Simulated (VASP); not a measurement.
# ZrS₂ and HfS₂ side by side

ZrS₂ and HfS₂ in one structure type (P3̄m1), both calculated in VASP with the r²SCAN functional and spin–orbit coupling. They differ in one element alone, Zr and Hf, which stand in one column of the periodic table. Each panel has its zero at its own valence-band top.

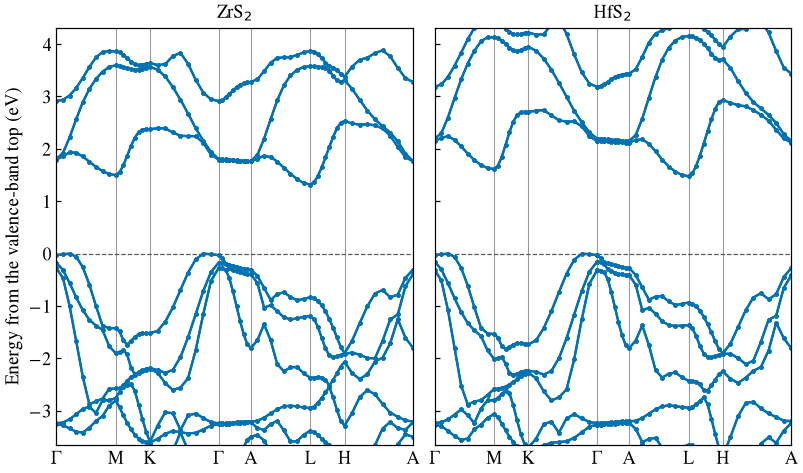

```
compound  a (Å)  gap on the path (eV)      kind                                     valence top  conduction bottom
    ZrS₂   3.66                  1.32  indirect  between Γ and M (about 22 % of the way from Γ)                  L
    HfS₂   3.63                  1.48  indirect  between Γ and M (about 22 % of the way from Γ)                  L
```

From ZrS₂ to HfS₂ the gap rises, from 1.32 to 1.48 eV. Both gaps are indirect on this path. Spin–orbit coupling is included.

What the underlying runs cost (VASP, SCF and bands, r2SCAN, spin-orbit, 3 atoms, k-mesh 6×6×4, cutoff 350 eV), on shared hosts:

| formula | hardware | wall time |
| --- | --- | --- |
| ZrS2 | 4 MPI ranks of Intel Xeon 6975P-C (Granite Rapids) | 98 s |
| HfS2 | 4 MPI ranks of AMD EPYC 7R43 (Zen 3) | 6.6 min |
